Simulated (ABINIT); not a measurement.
# Quasiparticle gap of CuCl (R3m) in ABINIT, part 2 of 3

Wanted: ground state, empty states, screening and self-energy for CuCl (R3m).

ABINIT 10.8.3; LDA and many-body steps on it, plane waves. Known limits of the many-body steps: not at the basis limit; d shell near the gap, gap tends to lie low; coarse k mesh.

So far. Step 2 (Ground state): The gap is direct, at Γ.

In doubt: a PseudoDojo file used here is known to give poor structures and forces, which bears on pressures, cells, forces and phonons.

## Step 3: Bands along the symmetry lines

Level of this step: DFT, LDA, plane waves, norm-conserving pseudopotentials (ABINIT).

The cheap functional maps the bands first; the places of the edges decide which points the dearer methods must see.

The input, run.abi:

```
acell 3*1.0 Angstrom
rprim 
  1.917158992637 1.106872260478 3.068559507900
  -1.917158992637 1.106872260478 3.068559507900
  -0.000000000000 -2.213744520957 3.068559507900
ntypat 2
znucl 29 17
natom 2
typat 1 2
xred 
  0.987294000000 0.987294000000 0.987294000000
  0.245706000000 0.245706000000 0.245706000000
pp_dirpath "pseudos"
pseudos "Cu.upf, Cl.upf"
ecut 38
iscf -2
irdden 1
kptopt 0
nkpt 59
kpt 
  0.00000000 0.00000000 0.00000000
  0.06250000 0.06250000 0.06250000
  0.12500000 0.12500000 0.12500000
  0.18750000 0.18750000 0.18750000
  0.25000000 0.25000000 0.25000000
  0.31250000 0.31250000 0.31250000
  0.37500000 0.37500000 0.37500000
  0.43750000 0.43750000 0.43750000
  0.50000000 0.50000000 0.50000000
  0.53082379 0.46917621 0.50000000
  0.56164757 0.43835243 0.50000000
  0.59247136 0.40752864 0.50000000
  0.62329514 0.37670486 0.50000000
  0.65411893 0.34588107 0.50000000
  0.68494272 0.31505728 0.50000000
  0.71576650 0.28423350 0.50000000
  0.74659029 0.25340971 0.50000000
  0.50000000 -0.25340971 0.25340971
  0.50000000 -0.22173350 0.22173350
  0.50000000 -0.19005728 0.19005728
  0.50000000 -0.15838107 0.15838107
  0.50000000 -0.12670486 0.12670486
  0.50000000 -0.09502864 0.09502864
  0.50000000 -0.06335243 0.06335243
  0.50000000 -0.03167621 0.03167621
  0.50000000 0.00000000 0.00000000
  0.43750000 0.00000000 0.00000000
  0.37500000 0.00000000 0.00000000
  0.31250000 0.00000000 0.00000000
  0.25000000 0.00000000 0.00000000
  0.18750000 0.00000000 0.00000000
  0.12500000 0.00000000 0.00000000
  0.06250000 0.00000000 0.00000000
  0.00000000 0.00000000 0.00000000
  0.04708811 -0.04708811 0.00000000
  0.09417621 -0.09417621 0.00000000
  0.14126432 -0.14126432 0.00000000
  0.18835242 -0.18835242 0.00000000
  0.23544053 -0.23544053 0.00000000
  0.28252864 -0.28252864 0.00000000
  0.32961674 -0.32961674 0.00000000
  0.37670485 -0.37670485 0.00000000
  0.62329515 0.00000000 0.37670485
  0.60788326 0.00000000 0.39211674
  0.59247136 0.00000000 0.40752864
  0.57705947 0.00000000 0.42294053
  0.56164758 0.00000000 0.43835242
  0.54623568 0.00000000 0.45376432
  0.53082379 0.00000000 0.46917621
  0.51541189 0.00000000 0.48458811
  0.50000000 0.00000000 0.50000000
  0.43750000 0.00000000 0.43750000
  0.37500000 0.00000000 0.37500000
  0.31250000 0.00000000 0.31250000
  0.25000000 0.00000000 0.25000000
  0.18750000 0.00000000 0.18750000
  0.12500000 0.00000000 0.12500000
  0.06250000 0.00000000 0.06250000
  0.00000000 0.00000000 0.00000000
istwfk *1
nband 20
nbdbuf 2
tolwfr 1e-08
nstep 40
prtwf 0
prtvol 0
indata_prefix "in"
outdata_prefix "out"
tmpdata_prefix "tmp"
```

Launch:

```sh
$ OMP_NUM_THREADS=1 mpirun -n 8 abinit run.abi > log
```

Numbers of over 12 decimals in the logs are rounded to 6 here.

Output:

```text
.Version 10.8.3 of ABINIT. v10.8.2 released Aug 2026.

 Symmetries : space group R3 m (#160); Bravais hR (rhombohedral)
[... echo of the input left out ...]
== DATASET  1 ==================================================================
-   mpi_nproc: 8, omp_nthreads: 1 (-1 if OMP is not activated)

--- !DatasetInfo
iteration_state: {dtset: 1, }
dimensions: {natom: 2, nkpt: 59, mband: 20, nsppol: 1, nspinor: 1, nspden: 1, mpw: 2970, }
cutoff_energies: {ecut:  38.0, pawecutdg:  -1.0, }
electrons: {nelect:   2.60000000E+01, charge:   0.00000000E+00, occopt:   1.00000000E+00, tsmear:   1.00000000E-02, }

 Real(R)+Recip(G) space primitive vectors, cartesian coordinates (Bohr,Bohr^-1):
 R(1)=  3.6229054  2.0916854  5.7987371  G(1)=  0.1380108  0.0796806  0.0574838
 R(2)= -3.6229054  2.0916854  5.7987371  G(2)= -0.1380108  0.0796806  0.0574838
 R(3)=  0.0000000 -4.1833709  5.7987371  G(3)=  0.0000000 -0.1593611  0.0574838
 Unit cell volume ucvol=  2.6365623E+02 bohr^3
 Angles (23,13,12)=  6.08862747E+01  6.08862747E+01  6.08862747E+01 degrees

 getcut: wavevector=  0.0000  0.0000  0.0000  ngfft=  40  40  40
         ecut(hartree)=     38.000   => boxcut(ratio)=   2.01632

--- Pseudopotential description ------------------------------------------------
- Cu Generated using ONCVPSP code by D. R. Hamann
- 29.00000  19.00000  180309                  znucl, zion, pspdat
12 -1012 2 -1 1456                            pspcod,pspxc,lmax,lloc,mmax
     nproj     2     2     2
  pspatm : epsatm=   21.75811831
         --- l  ekb(1:nproj) -->
             0    4.991760   -0.405763
             1   -3.530089   -0.777937
             2   -6.934749   -2.529723
 pspatm: atomic psp has been read  and splines computed

- Cl Generated using ONCVPSP code by D. R. Hamann
- 17.00000   7.00000  180309                  znucl, zion, pspdat
12 -1012 2 -1 1016                            pspcod,pspxc,lmax,lloc,mmax
     nproj     2     2     2
  pspatm : epsatm=    8.88507506
         --- l  ekb(1:nproj) -->
[...]
pspatm: atomic psp has been read  and splines computed

--------------------------------------------------------------------------------

================================================================================
 prteigrs : about to open file out_EIG
 Non-SCF case, kpt    1 (  0.00000  0.00000  0.00000), residuals and eigenvalues=
  7.84E-09  2.80E-09  7.05E-09  2.62E-09  6.86E-09  3.56E-09  1.00E-08  3.27E-09
  2.08E-09  2.71E-09  8.38E-09  4.84E-09  4.04E-09  8.70E-09  2.16E-09  3.23E-09
  2.78E-09  7.61E-09  1.71E-06  4.39E-09
 -3.9035E+00 -2.3549E+00 -2.3549E+00 -2.3543E+00 -4.6803E-01 -3.0100E-02
 -3.0100E-02 -2.0949E-02  9.4788E-02  9.4788E-02  1.4990E-01  1.5429E-01
  1.5429E-01  1.6882E-01  3.9183E-01  3.9183E-01  4.0356E-01  5.7511E-01
  5.7511E-01  6.1255E-01
 Non-SCF case, kpt    2 (  0.06250  0.06250  0.06250), residuals and eigenvalues=
[...]
5.6834E-01  6.2142E-01
 Non-SCF case, kpt    3 (  0.12500  0.12500  0.12500), residuals and eigenvalues=
[...]
7.97E-09  6.97E-09  3.02E-07  9.28E-06
[...]
5.5546E-01  6.2901E-01
[...]
Non-SCF case, kpt   58 (  0.06250  0.00000  0.06250), residuals and eigenvalues=
[...]
5.7631E-01  6.2483E-01
 Non-SCF case, kpt   59 (  0.00000  0.00000  0.00000), residuals and eigenvalues=
[...]
-3.0100E-02 -2.0949E-02  9.4788E-02  9.4788E-02  1.4990E-01  1.5429E-01
  1.5429E-01  1.6882E-01  3.9183E-01  3.9183E-01  4.0356E-01  5.7511E-01
  5.7511E-01  6.1255E-01

--- !ResultsGS
iteration_state: {dtset: 1, }
comment   : Summary of ground state results
lattice_vectors:
- [  3.6229054,   2.0916854,   5.7987371, ]
- [ -3.6229054,   2.0916854,   5.7987371, ]
- [ -0.0000000,  -4.1833709,   5.7987371, ]
lattice_lengths: [   7.15024,    7.15024,    7.15024, ]
lattice_angles: [ 60.886,  60.886,  60.886, ] # degrees, (23, 13, 12)
lattice_volume:   2.6365623E+02
convergence: {deltae:  0.000E+00, res2:  0.000E+00, residm:  9.995E-09, diffor:  0.000E+00, }
etotal    :  -2.05884412E+02
entropy   :   0.00000000E+00
fermie    :   1.54294507E-01
cartesian_stress_tensor: null
pressure_GPa: null
xred      :
- [  9.8729E-01,   9.8729E-01,   9.8729E-01, Cu]
- [  2.4571E-01,   2.4571E-01,   2.4571E-01, Cl]
cartesian_forces: null
force_length_stats: {min: null, max: null, mean: null, }

 Integrated electronic density in atomic spheres:
 ------------------------------------------------
 Atom  Sphere_radius  Integrated_density
[...]
================================================================================

 ----iterations are completed or convergence reached----

 Mean square residual over all n,k,spin=   50.754E-10; max=  99.951E-10
 reduced coordinates (array xred) for    2 atoms
       0.987294000000      0.987294000000      0.987294000000
       0.245706000000      0.245706000000      0.245706000000

 cartesian coordinates (angstrom) at end:
[...]
length scales=  1.889726125908  1.889726125908  1.889726125908 bohr
              =  1.000000000000  1.000000000000  1.000000000000 angstroms
 prteigrs : about to open file out_EIG
 Eigenvalues (hartree) for nkpt=  59  k points:
 kpt#   1, nband= 20, wtk=  1.00000, kpt=  0.0000  0.0000  0.0000 (reduced coord)
[...]
kpt#   2, nband= 20, wtk=  1.00000, kpt=  0.0625  0.0625  0.0625 (reduced coord)
[...]
kpt#   3, nband= 20, wtk=  1.00000, kpt=  0.1250  0.1250  0.1250 (reduced coord)
[...]
kpt#  58, nband= 20, wtk=  1.00000, kpt=  0.0625  0.0000  0.0625 (reduced coord)
[...]
0.40480    0.55677    0.57631    0.62483
 kpt#  59, nband= 20, wtk=  1.00000, kpt=  0.0000  0.0000  0.0000 (reduced coord)
  -3.90346   -2.35487   -2.35487   -2.35434   -0.46803   -0.03010   -0.03010   -0.02095
   0.09479    0.09479    0.14990    0.15429    0.15429    0.16882    0.39183    0.39183
   0.40356    0.57511    0.57511    0.61255

== END DATASET(S) ==============================================================
================================================================================

 -outvars: echo values of variables after computation  --------
            nband          20
             nkpt          59
          spgroup         160
 [... the other variables as echoed above ...]

 Calculation completed.
```

Run time: 18 s. Hardware: 8 MPI ranks of Arm Neoverse N1, shared host; peak memory 0.52 GiB; 2.4 min of CPU time.

This step gave:

```
gap                        : 0.3954 eV
k of the valence top       : 0, 0, 0
k of the conduction bottom : 0, 0, 0
least direct gap           : 0.3954 eV
```

The gap is 0.395 eV, as in the run before at this level.

The electronic bands at the labelled points (eV, zero at the top of the highest filled band):

```csv
point,band 10,band 11,band 12,band 13,band 14,band 15,band 16,band 17
Γ,-1.62,-0.12,0.00,0.00,0.40,6.46,6.46,6.78
T,-1.53,-1.41,-0.54,-0.54,2.60,6.75,6.82,6.82
H2,-1.72,-1.44,-1.23,-0.88,4.90,5.19,7.21,7.68
jump to H0,-1.72,-1.44,-1.23,-0.88,4.90,5.19,7.21,7.68
L,-1.55,-1.49,-0.71,-0.60,2.79,6.67,6.99,7.17
Γ,-1.62,-0.12,0.00,0.00,0.40,6.46,6.46,6.78
S0,-1.55,-1.48,-1.15,-0.98,4.16,4.95,7.93,9.12
jump to S2,-1.55,-1.48,-1.15,-0.98,4.16,4.95,7.93,9.12
F,-1.50,-1.43,-1.22,-1.20,3.25,4.36,8.60,10.88
Γ,-1.62,-0.12,0.00,0.00,0.40,6.46,6.46,6.78
```

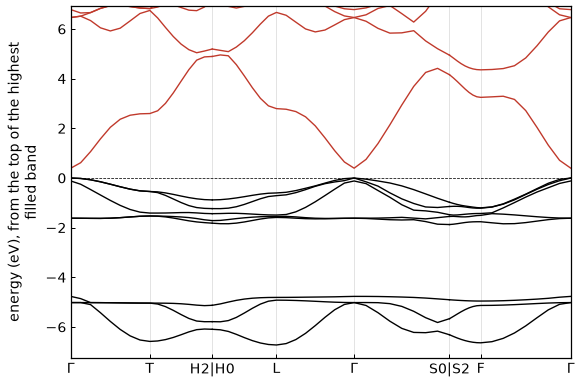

Electronic bands along the path; lines of filled and empty bands in two colours.

## Step 4: Empty states on the mesh, 4×4×4 mesh, 53 bands

The sums over transitions need many empty states on a uniform mesh; this step solves for them.

The input, run.abi:

```
acell 3*1.0 Angstrom
rprim 
  1.917158992637 1.106872260478 3.068559507900
  -1.917158992637 1.106872260478 3.068559507900
  -0.000000000000 -2.213744520957 3.068559507900
ntypat 2
znucl 29 17
natom 2
typat 1 2
xred 
  0.987294000000 0.987294000000 0.987294000000
  0.245706000000 0.245706000000 0.245706000000
pp_dirpath "pseudos"
pseudos "Cu.upf, Cl.upf"
ecut 38
ngkpt 4 4 4
nshiftk 1
shiftk 0 0 0
kptopt 1
chksymbreak 0
iscf -2
irdden 1
istwfk *1
nband 53
nbdbuf 4
tolwfr 1e-09
nstep 60
prtvol 0
indata_prefix "in"
outdata_prefix "out"
tmpdata_prefix "tmp"
```

Output:

```text
.Version 10.8.3 of ABINIT. v10.8.2 released Aug 2026.

 Symmetries : space group R3 m (#160); Bravais hR (rhombohedral)
[... echo of the input left out ...]
== DATASET  1 ==================================================================
-   mpi_nproc: 8, omp_nthreads: 1 (-1 if OMP is not activated)
-    --> not optimal distribution: autoparal keyword recommended in input file <--

--- !DatasetInfo
iteration_state: {dtset: 1, }
dimensions: {natom: 2, nkpt: 13, mband: 53, nsppol: 1, nspinor: 1, nspden: 1, mpw: 2970, }
cutoff_energies: {ecut:  38.0, pawecutdg:  -1.0, }
electrons: {nelect:   2.60000000E+01, charge:   0.00000000E+00, occopt:   1.00000000E+00, tsmear:   1.00000000E-02, }

 Real(R)+Recip(G) space primitive vectors, cartesian coordinates (Bohr,Bohr^-1):
 R(1)=  3.6229054  2.0916854  5.7987371  G(1)=  0.1380108  0.0796806  0.0574838
 R(2)= -3.6229054  2.0916854  5.7987371  G(2)= -0.1380108  0.0796806  0.0574838
 R(3)=  0.0000000 -4.1833709  5.7987371  G(3)=  0.0000000 -0.1593611  0.0574838
 Unit cell volume ucvol=  2.6365623E+02 bohr^3
 Angles (23,13,12)=  6.08862747E+01  6.08862747E+01  6.08862747E+01 degrees

 getcut: wavevector=  0.0000  0.0000  0.0000  ngfft=  40  40  40
         ecut(hartree)=     38.000   => boxcut(ratio)=   2.01632

--- Pseudopotential description ------------------------------------------------
- Cu Generated using ONCVPSP code by D. R. Hamann
- 29.00000  19.00000  180309                  znucl, zion, pspdat
12 -1012 2 -1 1456                            pspcod,pspxc,lmax,lloc,mmax
     nproj     2     2     2
  pspatm : epsatm=   21.75811831
         --- l  ekb(1:nproj) -->
             0    4.991760   -0.405763
             1   -3.530089   -0.777937
             2   -6.934749   -2.529723
 pspatm: atomic psp has been read  and splines computed

- Cl Generated using ONCVPSP code by D. R. Hamann
- 17.00000   7.00000  180309                  znucl, zion, pspdat
12 -1012 2 -1 1016                            pspcod,pspxc,lmax,lloc,mmax
     nproj     2     2     2
  pspatm : epsatm=    8.88507506
         --- l  ekb(1:nproj) -->
[...]
pspatm: atomic psp has been read  and splines computed

--------------------------------------------------------------------------------

================================================================================
 prteigrs : about to open file out_EIG
 Non-SCF case, kpt    1 (  0.00000  0.00000  0.00000), residuals and eigenvalues=
  7.49E-10  3.22E-10  3.21E-10  1.99E-10  4.07E-10  2.89E-10  8.14E-10  3.03E-10
  3.00E-10  9.41E-10  4.69E-10  1.97E-10  9.61E-10  7.68E-10  2.16E-10  3.01E-10
  4.07E-10  2.63E-10  8.50E-10  4.74E-10  4.21E-10  1.73E-10  6.56E-10  1.32E-10
[...]
5.58E-10  7.97E-09  2.43E-09  1.57E-06  5.49E-05
 -3.9035E+00 -2.3549E+00 -2.3549E+00 -2.3543E+00 -4.6803E-01 -3.0100E-02
 -3.0100E-02 -2.0949E-02  9.4788E-02  9.4788E-02  1.4990E-01  1.5429E-01
  1.5429E-01  1.6882E-01  3.9183E-01  3.9183E-01  4.0356E-01  5.7511E-01
[...]
1.6125E+00  1.6125E+00  1.7113E+00  1.7113E+00  1.7206E+00  1.7522E+00
  1.7522E+00  1.7668E+00  1.8401E+00  1.8990E+00  1.9066E+00  1.9066E+00
  1.9185E+00  1.9185E+00  1.9233E+00  1.9571E+00  1.9576E+00
 prteigrs : prtvol=0 or 1, do not print more k-points.

--- !ResultsGS
iteration_state: {dtset: 1, }
comment   : Summary of ground state results
lattice_vectors:
- [  3.6229054,   2.0916854,   5.7987371, ]
- [ -3.6229054,   2.0916854,   5.7987371, ]
- [ -0.0000000,  -4.1833709,   5.7987371, ]
lattice_lengths: [   7.15024,    7.15024,    7.15024, ]
lattice_angles: [ 60.886,  60.886,  60.886, ] # degrees, (23, 13, 12)
lattice_volume:   2.6365623E+02
convergence: {deltae:  0.000E+00, res2:  0.000E+00, residm:  9.996E-10, diffor:  0.000E+00, }
etotal    :  -2.05884412E+02
entropy   :   0.00000000E+00
fermie    :   1.54294507E-01
cartesian_stress_tensor: null
pressure_GPa: null
xred      :
- [  9.8729E-01,   9.8729E-01,   9.8729E-01, Cu]
- [  2.4571E-01,   2.4571E-01,   2.4571E-01, Cl]
cartesian_forces: null
force_length_stats: {min: null, max: null, mean: null, }

 Integrated electronic density in atomic spheres:
 ------------------------------------------------
 Atom  Sphere_radius  Integrated_density
[...]
================================================================================

 ----iterations are completed or convergence reached----

 Mean square residual over all n,k,spin=   47.600E-11; max=  99.958E-11
 reduced coordinates (array xred) for    2 atoms
       0.987294000000      0.987294000000      0.987294000000
       0.245706000000      0.245706000000      0.245706000000

 cartesian coordinates (angstrom) at end:
    1      0.000000    -9.9e-13     9.088711
    2      0.000000    -2.5e-13     2.261890
 length scales=  1.889726125908  1.889726125908  1.889726125908 bohr
              =  1.000000000000  1.000000000000  1.000000000000 angstroms
 prteigrs : about to open file out_EIG
 Eigenvalues (hartree) for nkpt=  13  k points:
 kpt#   1, nband= 53, wtk=  0.01563, kpt=  0.0000  0.0000  0.0000 (reduced coord)
[...]
1.31507    1.34529    1.34529    1.54843    1.61253    1.61253    1.71125    1.71125
   1.72057    1.75221    1.75221    1.76679    1.84006    1.89904    1.90656    1.90656
   1.91849    1.91849    1.92332    1.95711    1.95757
 prteigrs : prtvol=0 or 1, do not print more k-points.

== END DATASET(S) ==============================================================
================================================================================

 -outvars: echo values of variables after computation  --------
            nband          53
             nkpt          13
          spgroup         160
 [... the other variables as echoed above ...]

 Calculation completed.
```

Run time: 18 s. Hardware: 8 MPI ranks; peak memory 0.5 GiB; 2.4 min of CPU time.

This step gave:

```
gap                                                           : 0.3954 eV
k of the valence top                                          : 0, 0, 0
k of the conduction bottom                                    : 0, 0, 0
least direct gap                                              : 0.3954 eV
k points computed                                             : 13
lowest point of the top converged band, above the valence top : 45.85 eV
```

On this mesh the gap is 0.395 eV.

## Step 5: Screening, 4×4×4 mesh, 49 bands, screening to 106.1 eV

The RPA dielectric matrix is built and inverted for each q.

This step: RPA screening on LDA, plane waves, norm-conserving pseudopotentials.

Edit run.abi of step 4 so:

```diff
@@ -20,10 +20,11 @@
 chksymbreak 0
-iscf -2
-irdden 1
 istwfk *1
-nband 53
-nbdbuf 4
-tolwfr 1e-09
-nstep 60
-prtvol 0
+occopt 1
+irdwfk 1
+optdriver 3
+nband 49
+ecuteps 3.9
+inclvkb 2
+awtr 1
+symchi 1
 indata_prefix "in"
```

Output:

```text
.Version 10.8.3 of ABINIT. v10.8.2 released Aug 2026.

 Symmetries : space group R3 m (#160); Bravais hR (rhombohedral)
[... echo of the input left out ...]
== DATASET  1 ==================================================================
-   mpi_nproc: 8, omp_nthreads: 1 (-1 if OMP is not activated)

--- !DatasetInfo
iteration_state: {dtset: 1, }
dimensions: {natom: 2, nkpt: 13, mband: 49, nsppol: 1, nspinor: 1, nspden: 1, mpw: 2970, }
cutoff_energies: {ecut:  38.0, pawecutdg:  -1.0, }
electrons: {nelect:   2.60000000E+01, charge:   0.00000000E+00, occopt:   1.00000000E+00, tsmear:   1.00000000E-02, }

 SCREENING: Calculation of the susceptibility and dielectric matrices

 Based on a program developped by R.W. Godby, V. Olevano, G. Onida, and L. Reining.
 Incorporated in ABINIT by V. Olevano, G.-M. Rignanese, and M. Torrent.
.Using double precision arithmetic ; gwpc =  8

[... cell and pseudopotentials left out ...]
--------------------------------------------------------------------------------

 ==== K-mesh for the wavefunctions ====
 Number of points in the irreducible wedge :    13
[... list of points left out ...]
 Together with  6 symmetry operations and time-reversal symmetry
 yields    64 points in the full Brillouin Zone.

 ==== Q-mesh for the screening function ====
 Number of points in the irreducible wedge :    13
[... list of points left out ...]
 Together with  6 symmetry operations and time-reversal symmetry
 yields    64 points in the full Brillouin Zone.

 setmesh: FFT mesh size selected  =    27x   27x   27
          total number of points  =        19683

 vcoul_init : cutoff-mode = AUXILIARY_FUNCTION
 q-points for optical limit:   1
     1)      0.000010    0.000020    0.000030

- screening: taking advantage of time-reversal symmetry
- Maximum band index for partially occupied states nbvw = 13
- Remaining bands to be divided among processors   nbcw = 36
- Number of bands treated by each node ~4

 Number of electrons calculated from density =   26.0000; Expected =   26.0000
 average of density, n =  0.098613
 r_s =    1.3427
 omega_plasma =   30.2917 [eV]

 calculating chi0 at frequencies [eV] :
  1    0.000000E+00    0.000000E+00
  2    0.000000E+00    3.029167E+01

--------------------------------------------------------------------------------
  q-point number  1        q = ( 0.000000, 0.000000, 0.000000) [r.l.u.]
--------------------------------------------------------------------------------
[... chi0 elements left out ...]
 For q-point:  0.000010 0.000020 0.000030
  dielectric constant =  23.7880
  dielectric constant without local fields =  24.3308

  Average fulfillment of the sum rule on Im[epsilon] for q-point    1 :     30.26  [%]
[... wings left out ...]
  q-point number  2        q = ( 0.250000, 0.000000, 0.000000) [r.l.u.]
--------------------------------------------------------------------------------
[... chi0 elements left out ...]
  Average fulfillment of the sum rule on Im[epsilon] for q-point    2 :     40.40  [%]

 [... 11 further q-points ...]
```

Run time: 43 s. Hardware: 8 MPI ranks; peak memory 1.2 GiB.

Numbers from this step:

| Property | Result |
| --- | --- |
| ε∞ with local fields, on this mesh, along the program's q direction | 23.79 |
| the same without local fields | 24.33 |
| plasma frequency | 30.29 eV |
| plane waves in the screening matrix | 113 |

Local fields lower ε∞ by 2 %. On a Γ-centred mesh this coarse the value itself is usually too large, while a short band sum pulls it down.

(Continued in part 3 of 3.)

[Paths, hosts, dates, memory and timing lines, banners, echoed tables and standing remarks are left out of the program output.]

[Logs are printed without paths, hosts, clocks, repeated set-up lines and the standing remarks that a program may print on its own settings, such as how far it seeks lower states.]

[Runs of the session that timed out or met a known fault of the program may be left out.]

[Hosts, paths, dates, database ids (printed as entryN), source tags and the programs' standing remarks are cut or masked in the printed files.]

[G0W0 gaps are taken among the corrected bands and points alone; a level outside them can change the order at an edge.]

[Where the unnamed code stands beside ABINIT at settings called matched, ABINIT's density can come from a denser mesh and the files from another edition; pairs whose starting gaps differed by over 0.03 eV were left out, so agreement reads better than it is.]
